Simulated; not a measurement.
# InH₃ (triplet): correlated methods under varied settings at scale of all distances = 1.970

What do other methods and options give for InH₃ (triplet) at this geometry, and how long do they take?

The runs use an electronic-structure code, Gaussian basis; the settings change from run to run.

12 further runs of the same task are left out: 4 for a known fault of the program, 6 that didn't finish, 2 set aside as unsound or not needed.

## 1. The geometry

The geometry derives from a PBE0/def2-TZVP stationary point (not a proven minimum). All distances are scaled together. No spin-orbit coupling is included. Elements past krypton take def2 core potentials.

4 atoms, charge 0, spin multiplicity 3.

Atoms are counted from 1 here; the program's logs count them from 0.

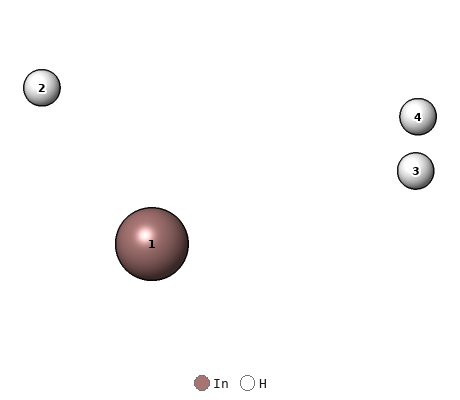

The geometry (indium brown, hydrogen white); atoms are numbered from 1 in the order of the file.

As a file:

```xyz
4
charge 0, multiplicity 3
In    0.00000    0.03356   -0.07576
H     0.00000   -3.40084   -0.54497
H     0.75755   -0.21087    4.58763
H    -0.75755   -0.21087    4.58763
```

## 2. MRCISD+Q(relaxed)(2,5)/def2-SVP

in.yaml

```yaml
crystal:
  periodic: [false, false, false]
  atoms:
    - {symbol: In, position_ang: [0.000000, 0.033557, -0.075762]}
    - {symbol: H, position_ang: [0.000000, -3.400843, -0.544965]}
    - {symbol: H, position_ang: [0.757554, -0.210869, 4.587630]}
    - {symbol: H, position_ang: [-0.757554, -0.210869, 4.587630]}
basis:
  gaussian: {orbitals: def2-SVP}
magnetization: {spin_polarized: false, initial_magnetization: 2}
correlation: {method: fic_mrcisd_q_relaxed, electrons: outside_noble_gas, active_space: {window: {electrons: 2, orbitals: 5}, states: [{multiplicity: 3, weights: [0.5, 0.5]}]}}
accuracy: high
```

Launch:

```
> dft run in.yaml --threads 1 --pin off --events-out ev --progress --plain --max-ram 2393MiB
```

What it wrote, cut to the lines that bear on the results:

```text
Functional definition: HF
  name "HF"
  cite "Fock, Z. Phys. 61, 126 (1930) doi:10.1007/BF01340294"
  parent pbe
[...]
853 factors; integrals over basis functions are off by at most 8.1e-9 eV
[...]
mean field -5189.28228486 eV, -190.7026065466 hartree, gradient 2.0e-8 eV, S^2 2.000000; 11 other end points of the search recorded, 0 dependent functions left out
reference -5189.28228486 eV, -190.7026065466 hartree; 13, 11 occupied and 28, 30 virtual orbitals, 853 factors
state -5189.28185314 eV, -190.7025906812 hartree
state -5189.23627838 eV, -190.7009158396 hartree
contracted CI cycle   1: correlation 0.00000000 eV, 0.0000000000 hartree, residual 8.55e0 eV
contracted CI cycle   2: correlation -2.28249766 eV, -0.0838802419 hartree, residual 3.01e0 eV
contracted CI cycle   3: correlation -2.53929830 eV, -0.0933174912 hartree, residual 8.88e-1 eV
contracted CI cycle   4: correlation -2.55760584 eV, -0.0939902811 hartree, residual 2.90e-1 eV
contracted CI cycle   5: correlation -2.55925341 eV, -0.0940508281 hartree, residual 8.13e-2 eV
contracted CI cycle   6: correlation -2.55941079 eV, -0.0940566117 hartree, residual 3.52e-2 eV
contracted CI cycle   7: correlation -2.55943727 eV, -0.0940575848 hartree, residual 1.39e-2 eV
contracted CI cycle   8: correlation -2.55944227 eV, -0.0940577684 hartree, residual 6.10e-3 eV
contracted CI cycle   9: correlation -2.55944326 eV, -0.0940578048 hartree, residual 2.20e-3 eV
[...]
contracted CI cycle   5: correlation -2.57241920 eV, -0.0945346619 hartree, residual 5.94e-2 eV
contracted CI cycle   6: correlation -2.57251901 eV, -0.0945383299 hartree, residual 1.87e-2 eV
contracted CI cycle   7: correlation -2.57252893 eV, -0.0945386945 hartree, residual 6.89e-3 eV
contracted CI cycle   8: correlation -2.57253024 eV, -0.0945387427 hartree, residual 3.21e-3 eV
contracted CI cycle   9: correlation -2.57253044 eV, -0.0945387500 hartree, residual 1.29e-3 eV
contracted CI cycle  10: correlation -2.57253048 eV, -0.0945387515 hartree, residual 4.39e-4 eV
contracted CI cycle  11: correlation -2.57253049 eV, -0.0945387517 hartree, residual 2.74e-4 eV
contracted CI cycle  12: correlation -2.57253049 eV, -0.0945387518 hartree, residual 1.34e-4 eV
contracted CI cycle  13: correlation -2.57253049 eV, -0.0945387518 hartree, residual 5.99e-5 eV
contracted CI cycle  14: correlation -2.57253049 eV, -0.0945387518 hartree, residual 3.65e-5 eV
contracted CI cycle  15: correlation -2.57253049 eV, -0.0945387518 hartree, residual 2.17e-5 eV
contracted CI cycle  16: correlation -2.57253049 eV, -0.0945387518 hartree, residual 9.02e-6 eV
contracted CI cycle  17: correlation -2.57253049 eV, -0.0945387518 hartree, residual 3.11e-6 eV
contracted CI cycle  18: correlation -2.57253049 eV, -0.0945387518 hartree, residual 1.51e-6 eV
contracted CI cycle  19: correlation -2.57253049 eV, -0.0945387518 hartree, residual 6.27e-7 eV
state -5189.23627838 eV, -190.7009158396 hartree; corrected -5192.16623001 eV, -190.8085895762 hartree
WARN: 2 active orbitals are nearly empty or full. The corrections depend on them more than the energy does, and are more stable in an active space without them
Total energy: -5192.17994466 eV, -190.8090935803 hartree
```

Wall time 5.5 s (1 thread of Arm Neoverse V2, shared host).

From the report: 12 determinants; active occupations (of the averaged states) 1.00, 0.50, 0.50, 0.00, 0.00. The report marks this result as in doubt.

## 3. HF/def2-SVP

in.yaml: that of step 2 with these lines changed.

```diff
@@ -10,3 +10,4 @@
 magnetization: {spin_polarized: false, initial_magnetization: 2}
-correlation: {method: fic_mrcisd_q_relaxed, electrons: outside_noble_gas, active_space: {window: {electrons: 2, orbitals: 5}, states: [{multiplicity: 3, weights: [0.5, 0.5]}]}}
-accuracy: high
+hamiltonian: {xc: hf}
+scf: {lower_state_search: off}
+output: {orbitals: {seedname: orbitals}}
```

The command is unchanged.

What it wrote:

```text
Functional definition: HF
  name "HF"
  cite "Fock, Z. Phys. 61, 126 (1930) doi:10.1007/BF01340294"
  parent pbe
  exchange = exact_x
  correlation = 0
these checks for a lower state are left out or cut short: stability, starts, cluster_reference, orbital_swaps, neighbouring_geometries, increment
497 factors; integrals over basis functions are off by at most 8.1e-4 eV
mean field evaluation 1: about -5185.7801 eV, gradient 8.7e0 eV
mean field evaluation 2: about -5185.8168 eV, gradient 8.7e0 eV
mean field evaluation 4: about -5188.9703 eV, gradient 5.4e0 eV
mean field evaluation 8: about -5189.2531 eV, gradient 4.3e-1 eV
mean field evaluation 16: about -5189.2823 eV, gradient 5.5e-6 eV
mean field -5189.28225341 eV, -190.7026053909 hartree, gradient 5.5e-6 eV, S^2 2.000000; 0 other end points of the search recorded, 0 dependent functions left out
reference -5189.28225341 eV, -190.7026053909 hartree; 13, 11 occupied and 28, 30 virtual orbitals, 497 factors
Total energy: -5189.28225341 eV, -190.7026053909 hartree
Checks for a lower state left out: stability, starts, cluster_reference, orbital_swaps, neighbouring_geometries, increment
```

Wall time 0.27 s (1 thread of Arm Neoverse V2, shared host).

## 4. CCSD on UHF/def2-SVP

in.yaml: that of step 3 with these lines changed.

```diff
@@ -9,5 +9,3 @@
   gaussian: {orbitals: def2-SVP}
-magnetization: {spin_polarized: false, initial_magnetization: 2}
-hamiltonian: {xc: hf}
-scf: {lower_state_search: off}
-output: {orbitals: {seedname: orbitals}}
+magnetization: {spin_polarized: true, initial_magnetization: 2}
+correlation: {method: ccsd, electrons: outside_noble_gas, diis_vectors: 12}
```

Same command.

What it wrote, cut to the lines that bear on the results:

```text
Functional definition: HF
  name "HF"
  cite "Fock, Z. Phys. 61, 126 (1930) doi:10.1007/BF01340294"
  parent pbe
[...]
497 factors; integrals over basis functions are off by at most 8.1e-4 eV
[...]
mean field -5189.91540234 eV, -190.7258731851 hartree, gradient 2.9e-8 eV, S^2 2.608104; 34 other end points of the search recorded, 0 dependent functions left out
determinant -5189.91540234 eV, -190.7258731851 hartree, with singles and doubles -5191.92774949 eV, -190.7998255786 hartree
determinant -5189.89197539 eV, -190.7250122603 hartree, with singles and doubles -5191.90123335 eV, -190.7988511287 hartree
determinant -5189.71255285 eV, -190.7184186039 hartree, with singles and doubles -5191.73219174 eV, -190.7926389639 hartree
determinant -5189.30927187 eV, -190.7035983011 hartree, with singles and doubles -5192.02377773 eV, -190.8033545514 hartree
[...]
determinant -5189.71255285 eV, -190.7184186039 hartree, with singles and doubles -5191.82207488 eV, -190.7959421084 hartree
determinant -5189.30927187 eV, -190.7035983011 hartree, with singles and doubles -5191.98722072 eV, -190.8020111062 hartree
determinant -5189.14464277 eV, -190.6975482932 hartree, with singles and doubles -5191.82208194 eV, -190.7959423679 hartree
determinant -5189.35231126 eV, -190.7051799694 hartree, with singles and doubles -5192.05371394 eV, -190.8044546869 hartree
9 core orbitals not correlated: weight in the atoms' cores, before any rotation towards them, 1.000 or more for the frozen orbitals, at most 0.000 for the correlated occupied ones
reference -5189.91540234 eV, -190.7258731851 hartree; 4, 2 occupied and 28, 30 virtual orbitals, 497 factors
second order -0.93646603 eV of doubles, -0.00000000 eV of singles
cycle   1  -2.10155988 eV  change   -4.7e-6 eV  update   7.9e-6
[...]
cycle   9  -2.10159705 eV  change    2.8e-6 eV  update   1.1e-6
Total energy: -5192.01699939 eV, -190.8031054522 hartree
```

Run time: 7 s. Hardware: 1 thread of Arm Neoverse V2, shared host.

From the report: ⟨S²⟩ of the determinant 2.608 (pure triplet: 2.00); correlation -2.1016 eV; T1 0.125; largest double amplitude 0.34. The determinant is far from a pure spin state, so its energy mixes those of several spin states (harmless only where they are near-degenerate, as at dissociation).

## 5. The runs in one table

Where basis and cores are those of an earlier FCI/def2-SVP run (-5192.0289 eV), and the state is the same kind, the miss against it is given. † marks a result that the program doubts.

| level | correlated | functions | energy (eV) | from FCI (meV) | time |
| --- | --- | --- | --- | --- | --- |
| MRCISD+Q(relaxed)(2,5)/def2-SVP (mean of several states) † | outside noble gas | 41 | -5192.1799 |  | 5.5 s |
| HF/def2-SVP |  | 41 | -5189.2823 | 2746.6 | 0.27 s |
| CCSD on UHF/def2-SVP | outside noble gas | 41 | -5192.0170 | 11.9 | 7 s |

## 6. What came out

| quantity | value |
| --- | --- |
| runs | 3 |
| quickest | HF/def2-SVP, 0.27 s |
| slowest | CCSD on UHF/def2-SVP, 7 s |

What this shows: Total energies in different bases, with other cores or another treatment of relativity can't be set against each other. CCSD on UHF/def2-SVP took 26 times as long as HF/def2-SVP; the jobs differ in more than the method. Hartree-Fock, CASSCF and CASCI lack dynamic correlation by design.
